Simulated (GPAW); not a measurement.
# CuNiAu: what the settings do to the optical spectrum

Aim: to see which settings the spectrum of CuNiAu depends on, and what each costs.

Main program and level: GPAW 26.7.0; DFT, RPBE, plane-wave PAW (GPAW data sets), scalar-relativistic, RPA, optical limit.

### Step 1. The structure

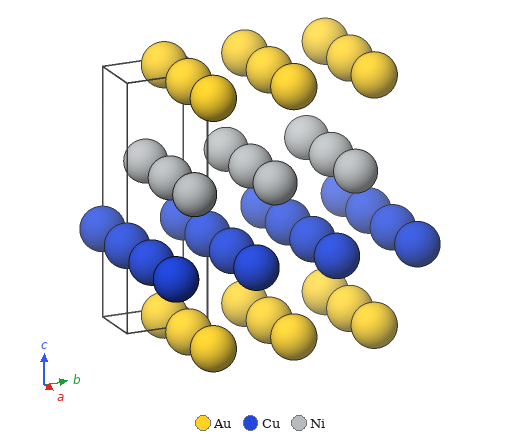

The starting structure, seen slightly off an axis (gold yellow, copper blue, nickel light grey). 3×3×1 cells are drawn. Some periodic images of atoms are drawn too.

### Step 2. Ground state

The self-consistent density comes first; it also tells whether there is a gap, which decides the occupations and the need for a Drude term.

This step: DFT, RPBE, plane-wave PAW (GPAW data sets), scalar-relativistic, ground state (GPAW 26.7.0).

Input file gs.py:

```python
from ase import Atoms
from ase.dft.bandgap import bandgap
from gpaw import GPAW, PW, FermiDirac

atoms = Atoms(['Au', 'Cu', 'Ni'],
              cell=[[2.745822910558, 0.000000000000, 0.000000000000],
                    [-1.372911455279, 2.377952394836, 0.000000000000],
                    [0.000000000000, 0.000000000000, 6.340979116800]],
              scaled_positions=[[0.333333333333, 0.666666666667, 0.997856000000],
                                [0.000000000000, 0.000000000000, 0.350923000000],
                                [0.666666666667, 0.333333333333, 0.651221000000]],
              pbc=[True, True, True])
atoms.set_initial_magnetic_moments([0.0, 0.6, 1.0])
atoms.calc = GPAW(mode=PW(400), xc='RPBE', kpts={'size': (9, 9, 4), 'gamma': True},
                  occupations=FermiDirac(0.05), maxiter=150, txt='gs.txt')
print('energy (eV)', atoms.get_potential_energy())
print('Fermi level (eV)', atoms.calc.get_fermi_level())
print('valence electrons', atoms.calc.get_number_of_electrons())
print('gap (eV)', bandgap(atoms.calc, output=None)[0])
print('direct gap (eV)', bandgap(atoms.calc, direct=True, output=None)[0])
print('moments', atoms.get_magnetic_moments().round(3).tolist())
atoms.calc.write('gs.gpw')
```

Run with:

```sh
> OMP_NUM_THREADS=1 python gs.py
```

Numbers of over 12 decimals in the logs are rounded to 6 here.

The program printed:

```text
__  _  _
 | _ |_)|_||  |
 |__||  | ||/\| - 26.7.0

Versions:
  Python: 3.12.14
  ASE:    3.29.0
  Numpy:  2.5.5
  Scipy:  1.18.1
  Libxc:  7.0.0

Input parameters:
  mode=PW(ecut=400.0),
  kpts=MonkhorstPack(size=(9, 9, 4), gamma=True),
  maxiter=150,
  occupations=Occupations(name='fermi-dirac', width=0.05, fixmagmom=False),
  xc=XC(name='RPBE')

Diagonalizing LCAO Hamiltonian
Converting LCAO to pw mode

        Au

[...]
|         14 |         6.580 |     1.000 |         6.614 |     1.000 |
[...]
|         26 |        28.524 |     0.000 |        28.546 |     0.000 |
|         27 |        28.524 |     0.000 |        28.546 |     0.000 |

No gap
No difference between direct/indirect transitions

--- standard output ---
energy (eV) -11.961232
Fermi level (eV) 8.516004
valence electrons 38.0
gap (eV) 0.0
direct gap (eV) 0.0
moments [-0.001, -0.0, 0.299]
[key lines of the parts left out:]
Converged in 17 steps
Free energy:     -11.969202
dipole moment: (-4.455280, -4.289547, 21.485487)  # |e|*Ang
```

The job ended after 65 s (1 thread of Arm Neoverse V1, shared host; peak memory 0.18 GiB).

Read-outs, printed or worked out from the files:

* energy: -11.96 eV
* Fermi energy: 8.516 eV
* electrons: 38
* site moments: -0.001, 0, 0.299 μB

There are states at the Fermi level within the smearing, so the occupations stay smeared and the carriers get a Drude term.

### Step 3. Bands for the response

The response needs many more empty bands than the density does.

This step: DFT, RPBE, plane-wave PAW (GPAW data sets), scalar-relativistic, bands at fixed density (GPAW 26.7.0).

Input file nscf.py:

```python
from ase.dft.bandgap import bandgap
from gpaw import GPAW, FermiDirac

calc = GPAW('gs.gpw').fixed_density(kpts={'size': (17, 17, 7), 'gamma': True}, nbands=47, convergence={'bands': 41},
                                    occupations=FermiDirac(0.05), txt='nscf.txt')
print('gap (eV)', bandgap(calc, output=None)[0])
print('direct gap (eV)', bandgap(calc, direct=True, output=None)[0])
print('top band over the Fermi level (eV)', min(calc.get_eigenvalues(kpt=k)[40] for k in range(len(calc.get_ibz_k_points()))) - calc.get_fermi_level())
calc.write('full.gpw', mode='all')
```

Run with:

```sh
> OMP_NUM_THREADS=1 python nscf.py
```

The program printed:

```text
Diagonalizing LCAO Hamiltonian
Converting LCAO to pw mode
convergence criteria:
- Maximum integral of absolute [eigenst]ate change: 4e-08 eV^2 / valence electron
maximum number of iterations: 150

SCF iterations
|iter     |      energy | eigst |  dens |  magmom |
|iter:   1||             | +2.90 |       |  +0.2682|
|iter:   2||             | +1.69 |       |  +0.2682|
|iter:   3||             | +0.66 |       |  +0.2682|
[...]
|iter:  13||             | -6.34 |       |  +0.2682|
|iter:  14||             | -6.96 |       |  +0.2682|
|iter:  15||             | -7.42c|       |  +0.2682|
SCF steps: 15
  __  _  _
 | _ |_)|_||  |
 |__||  | ||/\| - 26.7.0

Versions:
  Python: 3.12.14
  ASE:    3.29.0
  Numpy:  2.5.5
  Scipy:  1.18.1
  Libxc:  7.0.0

Input parameters:
  mode=PW(ecut=400.0),
  convergence={'bands': 41},
  gpts=array([14, 14, 30]),
  kpts=MonkhorstPack(size=(17, 17, 7), gamma=True),
  maxiter=150,
  nbands=47,
  occupations=Occupations(name='fermi-dirac', width=0.05, fixmagmom=False),
  parallel={},
  xc=XC(name='RPBE')

--- standard output ---
gap (eV) 0.0
direct gap (eV) 0.0
top band over the Fermi level (eV) 27.511468
```

The job ended after 6.3 min (1 thread; peak memory 0.45 GiB).

### Step 4. Dielectric function, RPA

Transitions between filled and empty bands, summed over the zone, give the optical response, so mesh, band count and broadening shape it.

The induced potential is part of this response.

This step: DFT, RPBE, plane-wave PAW (GPAW data sets), scalar-relativistic, RPA, optical limit (GPAW 26.7.0).

Input file df.py:

```python
from gpaw.response.df import DielectricFunction

df = DielectricFunction('full.gpw', frequencies={'type': 'nonlinear', 'domega0': 0.03, 'omega2': 8},
                        ecut=30,
                        eta=0.15,
                        nbands=41,
                        rate=0.03,
                        txt='df.txt')
for direction in ['x', 'z']:
    df.get_dielectric_function(xc='RPA', direction=direction, filename=f'df_{direction}.csv')
```

Run with:

```sh
> OMP_NUM_THREADS=1 python df.py
```

The program printed:

```text
Using integrator: PointIntegrator
NonLinearFrequencyDescriptor(from 0.000 to 100.485 eV, 541 points)
Nonperiodic BCs:  [False False False]
Using integrator: PointIntegrator
NonLinearFrequencyDescriptor(from 0.000 to 100.485 eV, 541 points)
Nonperiodic BCs:  [False False False]
Using integrator: PointIntegrator

Calculating chi0 body with:
    Ground state adapter containing:
    Number of spins: 2
    Number of kpoints: 2023
    Number of irreducible kpoints: 204
    Number of completely occupied states: 15
    Number of partially occupied states: 21

[...]
Integral kind: spectral function wings

Calculating drude chi0 with:
    Number of frequency points:541
    Plasma frequency decay rate: 0.03 eV

    Ground state adapter containing:
    Number of spins: 2
    Number of kpoints: 2023
    Number of irreducible kpoints: 204
    Number of completely occupied states: 15
    Number of partially occupied states: 21

Symmetries of q_c:
    Direct symmetries (Uq -> q): 6
    Indirect symmetries (TUq -> q): 6
In total 12 allowed symmetries.

204 groups of equivalent kpoints. 89.915966% reduction.

Integral kind: intraband
Plasma frequency:
[[5.78-0.j 0.  +0.j 0.  -0.j]
 [0.  +0.j 5.78-0.j 0.  -0.j]
 [0.  -0.j 0.  -0.j 5.06-0.j]]
```

It took 61 s on 1 thread; peak memory 0.34 GiB.

Sum at mesh points, not converged in k. Table of Im ε by photon energy; read off at these points:

```
photon energy (eV)  E ∥ x  E ∥ z
               2.5   12.3   11.3
               5.0   5.56   5.03
               7.5   3.15   2.84
              10.0   1.97   2.12
              12.5   1.66   1.68
              15.0   1.29   1.24
              17.5  0.946  0.880
              20.0  0.785  0.758
              22.5  0.804  0.762
```

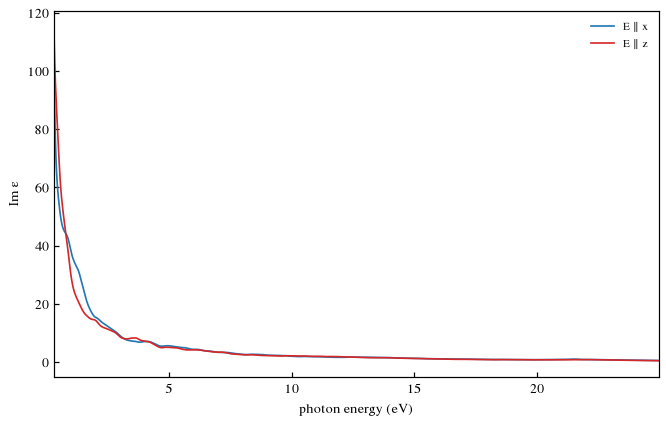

Im ε, plotted against photon energy.

### Step 5. Broadening, 0.3 eV

The broadening is typed; it stands in for lifetimes and for the finite mesh, and it sets peak heights.

Input file df.py:

```python
from gpaw.response.df import DielectricFunction

df = DielectricFunction('full.gpw', frequencies={'type': 'nonlinear', 'domega0': 0.03, 'omega2': 8},
                        ecut=30,
                        eta=0.3,
                        nbands=41,
                        rate=0.03,
                        txt='df.txt')
for direction in ['x']:
    df.get_dielectric_function(xc='RPA', direction=direction, filename=f'df_{direction}.csv')
```

Run with:

```sh
> OMP_NUM_THREADS=1 python df.py
```

The program printed:

```text
Using integrator: PointIntegrator
NonLinearFrequencyDescriptor(from 0.000 to 100.485 eV, 541 points)
Nonperiodic BCs:  [False False False]
Using integrator: PointIntegrator
NonLinearFrequencyDescriptor(from 0.000 to 100.485 eV, 541 points)
Nonperiodic BCs:  [False False False]
Using integrator: PointIntegrator

Calculating chi0 body with:
    Ground state adapter containing:
    Number of spins: 2
    Number of kpoints: 2023
    Number of irreducible kpoints: 204
    Number of completely occupied states: 15
    Number of partially occupied states: 21

[...]
Integral kind: spectral function wings

Calculating drude chi0 with:
    Number of frequency points:541
    Plasma frequency decay rate: 0.03 eV

    Ground state adapter containing:
    Number of spins: 2
    Number of kpoints: 2023
    Number of irreducible kpoints: 204
    Number of completely occupied states: 15
    Number of partially occupied states: 21

Symmetries of q_c:
    Direct symmetries (Uq -> q): 6
    Indirect symmetries (TUq -> q): 6
In total 12 allowed symmetries.

204 groups of equivalent kpoints. 89.915966% reduction.

Integral kind: intraband
Plasma frequency:
[[5.78-0.j 0.  +0.j 0.  -0.j]
 [0.  +0.j 5.78-0.j 0.  -0.j]
 [0.  -0.j 0.  -0.j 5.06-0.j]]
```

The job ended after 60 s (1 thread; peak memory 0.34 GiB).

The runs together. Im ε against photon energy; read off at these points:

```
photon energy (eV)  base run  broadening, 0.3 eV
                 1      38.1                32.9
                 2      15.4                15.5
                 3      9.06                9.19
                 4      7.03                6.87
                 5      5.56                5.45
                 6      4.34                4.38
                 7      3.33                3.41
                 8      2.63                2.72
                 9      2.36                2.40
                10      1.97                2.02
                11      1.83                1.83
                12      1.60                1.63
                13      1.63                1.61
                14      1.49                1.47
                15      1.29                1.28
                16      1.09                1.11
                17     0.956               0.981
                18     0.888               0.898
                19     0.832               0.832
                20     0.785               0.795
                21     0.861               0.856
                22     0.844               0.842
                23     0.736               0.732
                24     0.646               0.636
```

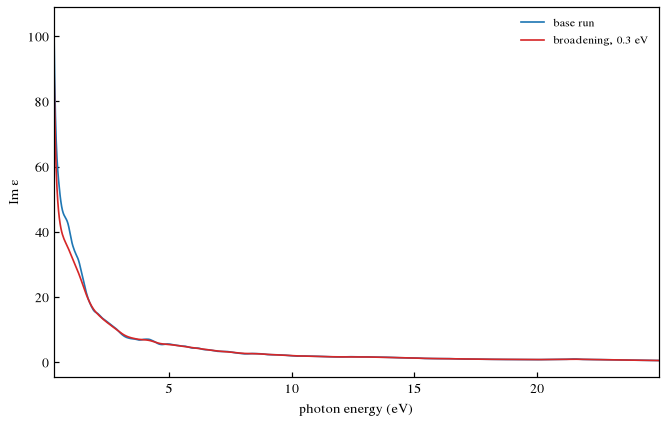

Im ε, plotted against photon energy.

### Step 6. A changed input

In this try the input is made faulty on purpose, to show what that does.

df.py: that of step 5 with these lines changed.

```diff
@@ -4,4 +4,4 @@
                         ecut=30,
-                        eta=0.3,
-                        nbands=41,
+                        eta=0.15,
+                        nbands=20,
                         rate=0.03,
```

Run with:

```sh
> OMP_NUM_THREADS=1 python df.py
```

The program printed:

```text
Using integrator: PointIntegrator
NonLinearFrequencyDescriptor(from 0.000 to 67.765 eV, 502 points)
Nonperiodic BCs:  [False False False]
Using integrator: PointIntegrator
NonLinearFrequencyDescriptor(from 0.000 to 67.765 eV, 502 points)
Nonperiodic BCs:  [False False False]
Using integrator: PointIntegrator

Calculating chi0 body with:
    Ground state adapter containing:
    Number of spins: 2
    Number of kpoints: 2023
    Number of irreducible kpoints: 204
    Number of completely occupied states: 15
    Number of partially occupied states: 21

    Linear response parametrization:
    q_c: [0.0, 0.0, 0.0]
    Number of frequency points: 502
    Planewave cutoff: 30.0
    Number of bands: 20
    Number of planewaves: 11
    Broadening (eta): 0.15

Integrating chi0 body.

Symmetries of q_c:
    Direct symmetries (Uq -> q): 6
    Indirect symmetries (TUq -> q): 6
In total 12 allowed symmetries.

204 groups of equivalent kpoints. 89.915966% reduction.

Integral kind: spectral function

Calculating chi0 optical extensions with:
    Ground state adapter containing:
    Number of spins: 2
    Number of kpoints: 2023
    Number of irreducible kpoints: 204
    Number of completely occupied states: 15
    Number of partially occupied states: 21

    Linear response parametrization:
    Number of frequency points: 502
    Planewave cutoff: 30.0
    Number of bands: 20
    Number of planewaves: 11
    Broadening (eta): 0.15
Integrating chi0 head and wings.

Symmetries of q_c:
    Direct symmetries (Uq -> q): 6
    Indirect symmetries (TUq -> q): 6
In total 12 allowed symmetries.

204 groups of equivalent kpoints. 89.915966% reduction.

Integral kind: spectral function wings

Calculating drude chi0 with:
    Number of frequency points:502
    Plasma frequency decay rate: 0.03 eV

    Ground state adapter containing:
    Number of spins: 2
    Number of kpoints: 2023
    Number of irreducible kpoints: 204
    Number of completely occupied states: 15
    Number of partially occupied states: 21

Symmetries of q_c:
    Direct symmetries (Uq -> q): 6
    Indirect symmetries (TUq -> q): 6
In total 12 allowed symmetries.

204 groups of equivalent kpoints. 89.915966% reduction.

Integral kind: intraband
Plasma frequency:
[[5.78-0.j 0.  +0.j 0.  -0.j]
 [0.  +0.j 5.78-0.j 0.  -0.j]
 [0.  -0.j 0.  -0.j 5.06-0.j]]
```

Elapsed: 24 s, on 1 thread; peak memory 0.33 GiB.

The run finished. A setting was moved off its sound value on purpose, so it serves as a test and not as the result.

The fault put into the input: too few bands in the response.

The cure is to go back to the base run's input.

The runs together. The Im ε by photon energy; read off at these points:

```
photon energy (eV)  sound run  this run
                 1       38.1      33.9
                 2       15.4      12.8
                 3       9.06      6.38
                 4       7.03      3.72
                 5       5.56      2.37
                 6       4.34      1.48
                 7       3.33     0.690
                 8       2.63     0.447
                 9       2.36     0.150
                10       1.97    0.0446
                11       1.83    0.0271
                12       1.60    0.0191
                13       1.63    0.0143
                14       1.49    0.0111
                15       1.29   0.00878
                16       1.09   0.00709
                17      0.956   0.00583
                18      0.888   0.00485
                19      0.832   0.00409
                20      0.785   0.00348
                21      0.861   0.00298
                22      0.844   0.00258
                23      0.736   0.00225
                24      0.646   0.00197
```

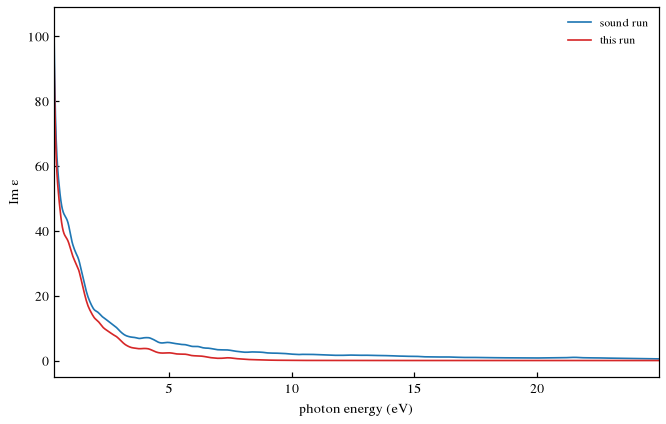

Im ε against photon energy.

### Step 7. Carrier damping, 0.01 eV

The carriers' scattering rate is a typed number in the Drude term.

df.py: that of step 6 with these lines changed.

```diff
@@ -5,4 +5,4 @@
                         eta=0.15,
-                        nbands=20,
-                        rate=0.03,
+                        nbands=41,
+                        rate=0.01,
                         txt='df.txt')
```

Run with:

```sh
> OMP_NUM_THREADS=1 python df.py
```

The program printed:

```text
Using integrator: PointIntegrator
NonLinearFrequencyDescriptor(from 0.000 to 100.485 eV, 541 points)
Nonperiodic BCs:  [False False False]
Using integrator: PointIntegrator
NonLinearFrequencyDescriptor(from 0.000 to 100.485 eV, 541 points)
Nonperiodic BCs:  [False False False]
Using integrator: PointIntegrator

Calculating chi0 body with:
    Ground state adapter containing:
    Number of spins: 2
    Number of kpoints: 2023
    Number of irreducible kpoints: 204
    Number of completely occupied states: 15
    Number of partially occupied states: 21

[...]
Integral kind: spectral function wings

Calculating drude chi0 with:
    Number of frequency points:541
    Plasma frequency decay rate: 0.01 eV

    Ground state adapter containing:
    Number of spins: 2
    Number of kpoints: 2023
    Number of irreducible kpoints: 204
    Number of completely occupied states: 15
    Number of partially occupied states: 21

Symmetries of q_c:
    Direct symmetries (Uq -> q): 6
    Indirect symmetries (TUq -> q): 6
In total 12 allowed symmetries.

204 groups of equivalent kpoints. 89.915966% reduction.

Integral kind: intraband
Plasma frequency:
[[5.78-0.j 0.  +0.j 0.  -0.j]
 [0.  +0.j 5.78-0.j 0.  -0.j]
 [0.  -0.j 0.  -0.j 5.06-0.j]]
```

Wall time 62 s (1 thread); peak memory 0.33 GiB.

The runs together. The Im ε by photon energy; read off at these points:

```
photon energy (eV)  base run  carrier damping, 0.01 eV
               2.5      12.3                      12.2
               5.0      5.56                      5.55
               7.5      3.15                      3.15
              10.0      1.97                      1.97
              12.5      1.66                      1.66
              15.0      1.29                      1.29
              17.5     0.946                     0.946
              20.0     0.785                     0.785
              22.5     0.804                     0.804
```

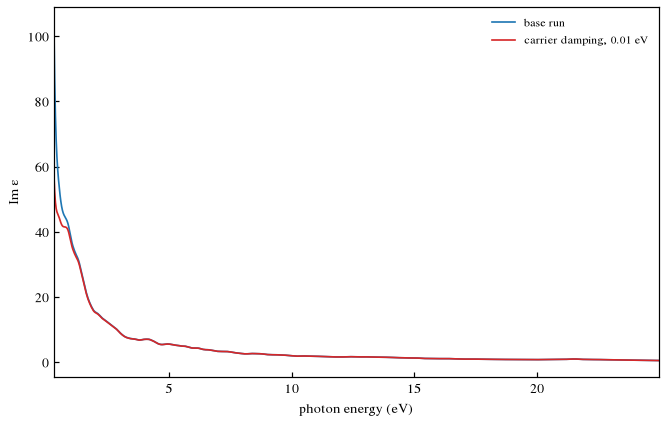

Im ε against photon energy.

### Step 8. Results

**Reading.** The carriers' damping of 0.03 eV is typed, not computed; it shapes the response at the lowest energies. Spin-orbit coupling is left out although heavy atoms are present. The magnetic state comes from one start and need not be the lowest. In this version of GPAW the matrix elements of the optical limit are incomplete, which can lower ε − 1 by up to a tenth where first-row anions or d states rule, and shift it by more in d metals. GPAW's carrier term has the form −ωp²/(ω + i·rate)², which damps like twice the rate and fails at low energy, so the curves leave the lowest energies out. In the base run the sum runs over mesh points 0.16 Å⁻¹ apart with no interpolation, so peaks are partly noise of the mesh, and the Drude plasma energy, a sum over the Fermi surface, isn't converged.

[Machine, clock and banner lines and Python warnings are left out of the logs.]

[Logs are printed without paths, hosts, clocks, repeated set-up lines and the standing remarks that a program may print on its own settings, such as how far it seeks lower states.]

[Hosts, paths, dates, database ids (printed as entryN), source tags and the programs' standing remarks are cut or masked in the printed files.]
